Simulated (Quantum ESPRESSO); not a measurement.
**Angle-resolved view of monolayer BaBiClO2**

How far below the vacuum do the levels of monolayer BaBiClO2 lie, and where along the normal do they sit?

Main program and level: Quantum ESPRESSO 7.5; DFT, PBEsol, plane waves, norm-conserving PseudoDojo pseudopotentials, scalar-relativistic, in the first sound run; inputs show where later runs differ.

## Step 1: The starting structure

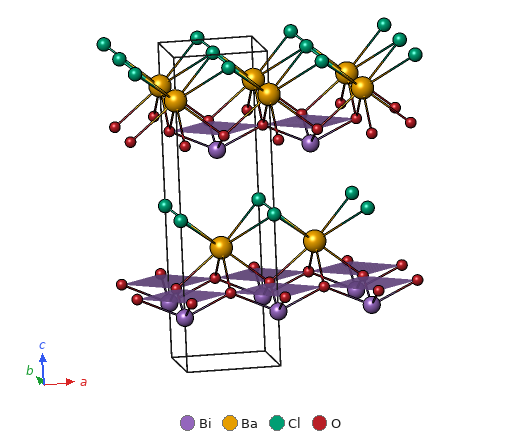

Start, viewed slightly off an axis; bismuth purple, barium orange, chlorine teal, oxygen red. 2×1×1 cells are drawn. This picture shows the conventional cell, with its axes. Some periodic images of atoms are drawn too.

## Step 2: The crystal that the slab is cut from

The crystal itself, as given and without relaxation, is the reference for what the surface changes.

Input file scf.in:

```
&control
  calculation = 'scf'
  prefix = 'pes'
  outdir = './tmp'
  pseudo_dir = './pp'
  tprnfor = .true.
  tstress = .true.
/
&system
  ibrav = 0
  nat = 5
  ntyp = 4
  ecutwfc = 84.0
  ecutrho = 336.0
  occupations = 'smearing'
  nbnd = 26
  smearing = 'fd'
  degauss = 0.00147
/
&electrons
  conv_thr = 5e-09
  mixing_beta = 0.5
  electron_maxstep = 120
/
ATOMIC_SPECIES
Bi 208.9804 Bi.upf
Ba 137.3270 Ba.upf
Cl 35.4500 Cl.upf
O 15.9990 O.upf
CELL_PARAMETERS angstrom
 -2.048262000 2.048262000 6.904244000
 2.048262000 -2.048262000 6.904244000
 2.048262000 2.048262000 -6.904244000
ATOMIC_POSITIONS crystal
Bi 0.172994000 0.172994000 0.000000000
Ba 0.862346000 0.862346000 0.000000000
Cl 0.481167000 0.481167000 0.000000000
O 0.241746000 0.741746000 0.500000000
O 0.741746000 0.241746000 0.500000000
K_POINTS automatic
8 8 8 0 0 0
```

Launch:

```sh
$ OMP_NUM_THREADS=1 mpirun -n 8 pw.x -nk 8 -in scf.in > scf.out
```

Log:

```text
Program PWSCF v.7.5 starts

     This program is part of the open-source Quantum ESPRESSO suite
     for quantum simulation of materials; please cite
         "P. Giannozzi et al., J. Phys.:Condens. Matter 21 395502 (2009);
         "P. Giannozzi et al., J. Phys.:Condens. Matter 29 465901 (2017);
         "P. Giannozzi et al., J. Chem. Phys. 152 154105 (2020);
          URL
     in publications or presentations arising from this work. More details at

     Parallel version (MPI & OpenMP), running on       8 processor cores
     Number of MPI processes:                 8
     Threads/MPI process:                     1

     MPI processes distributed on     1 nodes
     9524 MiB available memory on the printing compute node when the environment starts

     Current dimensions of program PWSCF are:
     Max number of different atomic species (ntypx) = 10
     Max number of k-points (npk) =  40000
     Max angular momentum in pseudopotentials (lmaxx) =  4
     Message from routine setup:
     using ibrav=0 with symmetry is DISCOURAGED, use correct ibrav instead

     K-points division:     npool     =       8
     Subspace diagonalization in iterative solution of the eigenvalue problem:
     a serial algorithm will be used

     G-vector sticks info
     --------------------
     sticks:   dense  smooth     PW     G-vecs:    dense   smooth      PW
     Sum        3823    3823   1213                81365    81365   14583

     Using Slab Decomposition

     bravais-lattice index     =            0
     lattice parameter (alat)  =      14.1489  a.u.
     unit-cell volume          =     781.8865 (a.u.)^3
     number of atoms/cell      =            5
     number of atomic types    =            4
     number of electrons       =        44.00
     number of Kohn-Sham states=           26
     kinetic-energy cutoff     =      84.0000  Ry
     charge density cutoff     =     336.0000  Ry
     scf convergence threshold =      5.0E-09
     mixing beta               =       0.5000
     number of iterations used =            8  plain     mixing
     Exchange-correlation= PBESOL
                           (   1   4  10   8   0   0   0)

     celldm(1)=  14.148906  celldm(2)=   0.000000  celldm(3)=   0.000000
     celldm(4)=   0.000000  celldm(5)=   0.000000  celldm(6)=   0.000000

     crystal axes: (cart. coord. in units of alat)
               a(1) = (  -0.273566   0.273566   0.922130 )
               a(2) = (   0.273566  -0.273566   0.922130 )
               a(3) = (   0.273566   0.273566  -0.922130 )

     reciprocal axes: (cart. coord. in units 2 pi/alat)
               b(1) = ( -0.000000  1.827715  0.542223 )
               b(2) = (  1.827715 -0.000000  0.542223 )
               b(3) = (  1.827715  1.827715  0.000000 )

     PseudoPot. # 1 for Bi read from file:
     ./pp/Bi.upf
     Pseudo is Norm-conserving + core correction, Zval = 15.0
     Generated using ONCVPSP code by D. R. Hamann
     Using radial grid of 1472 points,  6 beta functions with:
                l(1) =   0
                l(2) =   0
                l(3) =   1
                l(4) =   1
                l(5) =   2
                l(6) =   2

     PseudoPot. # 2 for Ba read from file:
     ./pp/Ba.upf
     Pseudo is Norm-conserving + core correction, Zval = 10.0
     Generated using ONCVPSP code by D. R. Hamann
     Using radial grid of 1936 points,  6 beta functions with:
                l(1) =   0
                l(2) =   0
                l(3) =   1
                l(4) =   1
                l(5) =   2
                l(6) =   2

     PseudoPot. # 3 for Cl read from file:
     ./pp/Cl.upf
     Pseudo is Norm-conserving + core correction, Zval =  7.0
     Generated using ONCVPSP code by D. R. Hamann
     Using radial grid of 1028 points,  6 beta functions with:
                l(1) =   0
                l(2) =   0
                l(3) =   1
                l(4) =   1
                l(5) =   2
                l(6) =   2

     PseudoPot. # 4 for O  read from file:
     ./pp/O.upf
     Pseudo is Norm-conserving + core correction, Zval =  6.0
     Generated using ONCVPSP code by D. R. Hamann
     Using radial grid of  936 points,  5 beta functions with:
                l(1) =   0
                l(2) =   0
                l(3) =   1
                l(4) =   1
                l(5) =   2

     atomic species   valence    mass     pseudopotential
     Bi               15.00   208.98040     Bi( 1.00)
     Ba               10.00   137.32700     Ba( 1.00)
     Cl                7.00    35.45000     Cl( 1.00)
     O                 6.00    15.99900     O ( 1.00)

      8 Sym. Ops. (no inversion) found

   Cartesian axes

     site n.     atom                  positions (alat units)
         1        Bi     tau(   1) = (   0.0000000  -0.0000000   0.3190459  )
         2        Ba     tau(   2) = (  -0.0000000   0.0000000   1.5903902  )
         3        Cl     tau(   3) = (  -0.0000000   0.0000000   0.8873970  )
         4        O      tau(   4) = (   0.2735656   0.0000000   0.4458425  )
         5        O      tau(   5) = (   0.0000000   0.2735656   0.4458425  )

     number of k points=    59  Fermi-Dirac smearing, width (Ry)=  0.0015
                       cart. coord. in units 2pi/alat
        k(    1) = (   0.0000000   0.0000000   0.0000000), wk =   0.0039062
        k(    2) = (   0.2284644   0.2284644   0.0000000), wk =   0.0156250
        k(    3) = (   0.4569288   0.4569288   0.0000000), wk =   0.0156250
        k(    4) = (   0.6853931   0.6853931   0.0000000), wk =   0.0156250
        k(    5) = (  -0.9138575  -0.9138575   0.0000000), wk =   0.0078125
        k(    6) = (   0.2284644  -0.0000000   0.0677779), wk =   0.0312500
        k(    7) = (   0.4569288   0.2284644   0.0677779), wk =   0.0625000
        k(    8) = (   0.6853931   0.4569288   0.0677779), wk =   0.0625000
        k(    9) = (   0.9138575   0.6853931   0.0677779), wk =   0.0625000
        k(   10) = (   0.4569288  -0.0000000   0.1355557), wk =   0.0312500
        k(   11) = (   0.6853931   0.2284644   0.1355557), wk =   0.0625000
        k(   12) = (   0.9138575   0.4569288   0.1355557), wk =   0.0625000
        k(   13) = (   1.1423219   0.6853931   0.1355557), wk =   0.0312500
        k(   14) = (   0.2284644  -0.2284644   0.1355557), wk =   0.0312500
        k(   15) = (   0.6853931  -0.0000000   0.2033336), wk =   0.0312500
        k(   16) = (   0.9138575   0.2284644   0.2033336), wk =   0.0625000
[...]
k(   52) = (   0.0000000   0.9138575   0.0000000), wk =   0.0156250
[...]
-19.0802 -15.7306 -15.7262 -15.6742 -15.5698 -15.5315 -10.0840  -9.7722
    -7.4666  -4.5174  -4.4295  -4.3049  -3.6414   2.8293   3.7794   4.0520
     4.0927   4.3070   4.4940   4.9887   5.2098   6.1066   9.9839  10.6128
    10.7502  12.1265

          k =-0.9139-0.9139 0.0000 ( 10152 PWs)   bands (ev):

   -19.0630 -15.7328 -15.7327 -15.6719 -15.5473 -15.5346  -9.8913  -9.8903
    -7.4202  -4.4729  -4.4656  -4.4211  -4.0819   3.4406   3.6602   3.7471
     4.1840   4.3318   4.4541   4.5261   5.4613   6.2654  10.3188  10.3340
    11.1383  11.5258

          k = 0.2285-0.0000 0.0678 ( 10167 PWs)   bands (ev):

   -19.1733 -15.7377 -15.7103 -15.6673 -15.6655 -15.5156 -10.8720  -9.0794
[...]
11.4242  12.0230

          k = 0.4569 0.2285 0.0678 ( 10169 PWs)   bands (ev):

[...]
11.5565  12.1753

          k = 0.6854 0.4569 0.0678 ( 10182 PWs)   bands (ev):

[...]
11.0064  12.4396

          k = 0.9139 0.6854 0.0678 ( 10149 PWs)   bands (ev):

[...]
11.0725  11.7418

          k = 0.4569-0.0000 0.1356 ( 10173 PWs)   bands (ev):

[...]
11.7753  12.2231

          k = 0.6854 0.2285 0.1356 ( 10174 PWs)   bands (ev):

[...]
11.6384  12.2733

          k = 0.9139 0.4569 0.1356 ( 10155 PWs)   bands (ev):

[...]
11.1527  12.1858

          k = 1.1423 0.6854 0.1356 ( 10138 PWs)   bands (ev):

[...]
11.0249  11.7750

          k = 0.2285-0.2285 0.1356 ( 10158 PWs)   bands (ev):

[...]
11.2195  12.0166

          k = 0.6854-0.0000 0.2033 ( 10182 PWs)   bands (ev):

[...]
11.9240  12.1380

          k = 0.9139 0.2285 0.2033 ( 10171 PWs)   bands (ev):

[...]
11.6233  12.2267

          k = 1.1423 0.4569 0.2033 ( 10164 PWs)   bands (ev):

[...]
k = 0.2285-0.4569 0.2033 ( 10167 PWs)   bands (ev):

[...]
k =-0.9139 0.0000-0.2711 ( 10192 PWs)   bands (ev):

[...]
k =-0.6854 0.2285-0.2711 ( 10177 PWs)   bands (ev):

[...]
k =-0.4569 0.4569-0.2711 ( 10156 PWs)   bands (ev):

[...]
k = 0.4569 0.4569 0.1356 ( 10160 PWs)   bands (ev):

[...]
k = 0.6854 0.6854 0.1356 ( 10168 PWs)   bands (ev):

[...]
k = 0.9139 0.9139 0.1356 ( 10142 PWs)   bands (ev):

[...]
k = 0.0000 0.0000 0.1356 ( 10162 PWs)   bands (ev):

[...]
k = 0.0000-0.2285 0.2033 ( 10163 PWs)   bands (ev):

[...]
k =-0.0000-0.4569 0.2711 ( 10169 PWs)   bands (ev):

[...]
k = 0.2285-0.2285 0.2711 ( 10164 PWs)   bands (ev):

[...]
k =-1.8277-0.6854-0.2033 ( 10186 PWs)   bands (ev):

[...]
k =-1.5993-0.4569-0.2033 ( 10174 PWs)   bands (ev):

[...]
k = 0.0000 0.9139-0.1356 ( 10179 PWs)   bands (ev):

[...]
k =-1.5993-0.6854-0.1356 ( 10174 PWs)   bands (ev):

[...]
k =-1.3708-0.4569-0.1356 ( 10153 PWs)   bands (ev):

[...]
k = 0.0000 0.6854-0.0678 ( 10171 PWs)   bands (ev):

[...]
k = 0.2285 0.9139-0.0678 ( 10171 PWs)   bands (ev):

[...]
k =-1.3708-0.6854-0.0678 ( 10140 PWs)   bands (ev):

[...]
k = 0.0000 0.4569 0.0000 ( 10179 PWs)   bands (ev):

[...]
k = 0.2285 0.6854 0.0000 ( 10173 PWs)   bands (ev):

[...]
k = 0.4569 0.9139 0.0000 ( 10159 PWs)   bands (ev):

[...]
k =-1.1423-0.6854 0.0000 ( 10116 PWs)   bands (ev):

[...]
k = 0.9139 0.9139 0.2711 ( 10172 PWs)   bands (ev):

[...]
k = 0.0000 0.0000 0.2711 ( 10178 PWs)   bands (ev):

[...]
k =-0.0000-0.2285 0.3389 ( 10156 PWs)   bands (ev):

[...]
k =-1.8277-0.4569-0.1356 ( 10168 PWs)   bands (ev):

[...]
k =-1.5993-0.2285-0.1356 ( 10174 PWs)   bands (ev):

[...]
k = 0.0000 1.1423-0.0678 ( 10163 PWs)   bands (ev):

[...]
k =-1.5993-0.4569-0.0678 ( 10168 PWs)   bands (ev):

[...]
k = 0.0000 0.9139 0.0000 ( 10189 PWs)   bands (ev):

[...]
11.9024  12.0830

          k = 0.2285 1.1423 0.0000 ( 10177 PWs)   bands (ev):

[...]
11.6256  11.8589

          k =-1.3708-0.4569 0.0000 ( 10150 PWs)   bands (ev):

[...]
11.1970  11.9038

          k =-0.0000-0.0000 0.4067 ( 10162 PWs)   bands (ev):

[...]
11.4508  12.0788

          k =-1.8277-0.2285-0.0678 ( 10148 PWs)   bands (ev):

[...]
11.5043  11.7798

          k = 0.0000 1.3708 0.0000 ( 10142 PWs)   bands (ev):

[...]
-7.5988  -4.3074  -4.2183  -4.1450  -2.1408   2.6605   2.6666   3.8915
     4.1638   4.4006   4.7206   5.3400   5.3868   5.7780   8.7293  10.5173
    11.6076  11.8639

          k =-1.5993-0.2285 0.0000 ( 10186 PWs)   bands (ev):

   -19.1644 -15.7340 -15.7096 -15.6720 -15.6578 -15.5171 -10.8177  -9.1474
    -7.5992  -4.2758  -4.2695  -4.1042  -1.9329   2.4158   2.7771   3.9033
     4.2743   4.3081   4.8442   5.2053   5.6620   5.7210   8.2139  11.0762
    11.2992  11.5770

          k =-1.8277-1.8277-0.5422 ( 10158 PWs)   bands (ev):

   -19.1820 -15.7420 -15.7105 -15.6675 -15.6675 -15.5142 -10.9432  -9.0025
    -7.6005  -4.2634  -4.2634  -4.0631  -1.5867   2.5099   2.5099   3.7758
     4.4138   4.4138   4.8079   5.2771   5.6613   5.6613   7.7643  10.8863
    11.4003  12.0628

     the Fermi energy is     7.1358 ev

!    total energy              =    -319.08346611 Ry
     estimated scf accuracy    <          4.1E-10 Ry
     smearing contrib. (-TS)   =      -0.00000000 Ry
     internal energy E=F+TS    =    -319.08346611 Ry

     The total energy is F=E-TS. E is the sum of the following terms:
     one-electron contribution =    -131.67211356 Ry
     hartree contribution      =      89.33480641 Ry
     xc contribution           =     -81.63174816 Ry
     ewald contribution        =    -195.11441080 Ry

     convergence has been achieved in  12 iterations

     Forces acting on atoms (cartesian axes, Ry/au):

     atom    1 type  1   force =     0.00000000    0.00000000    0.01461399
     atom    2 type  2   force =     0.00000000    0.00000000   -0.01363200
     atom    3 type  3   force =     0.00000000    0.00000000   -0.00501224
     atom    4 type  4   force =     0.00000000    0.00000000    0.00201512
     atom    5 type  4   force =    -0.00000000   -0.00000000    0.00201512

     Total force =     0.020800     Total SCF correction =     0.000048

     Computing stress (Cartesian axis) and pressure

          total   stress  (Ry/bohr**3)                   (kbar)     P=      -34.02
  -0.00024351  -0.00000000   0.00000000          -35.82       -0.00        0.00
   0.00000000  -0.00024351   0.00000000            0.00      -35.82        0.00
   0.00000000  -0.00000000  -0.00020679            0.00       -0.00      -30.42

     XML data file, charge density, pseudopotentials, collected wavefunctions

     Called by init_run:

     Called by electrons:

     Called by c_bands:

     Called by *egterg:

     Called by h_psi:
                                        0.00s GPU  (     440 calls)

     General routines

     Parallel routines

=------------------------------------------------------------------------------=
   JOB DONE.
=------------------------------------------------------------------------------=
```

Elapsed: 2.6 min, on 8 MPI ranks of Arm Neoverse V1, shared host; 21 min of CPU time.

This step gave:

```yaml
free_energy: -4341.3517 eV
fermi_energy: 7.136 eV
pressure: -3.402 GPa
gap_on_the_k_mesh: 1.499 eV
```

At this lattice the functional leaves a pressure of -3.4 GPa, which narrows the bands against the functional's own equilibrium.

The run ends at a pressure of -3.40 GPa, with forces up to 0.38 eV/Å.

[end of part 1 of 11]

[Logs are printed without paths, hosts, clocks, repeated set-up lines and the standing remarks that a program may print on its own settings, such as how far it seeks lower states.]

[Hosts, paths, dates, database ids (printed as entryN), source tags and the programs' standing remarks are cut or masked in the printed files.]

[Maps of the electrostatic potential energy from the unnamed code leave out the sawtooth potential of an applied field or a dipole correction, so their vacuum need not be flat; work functions include it.]
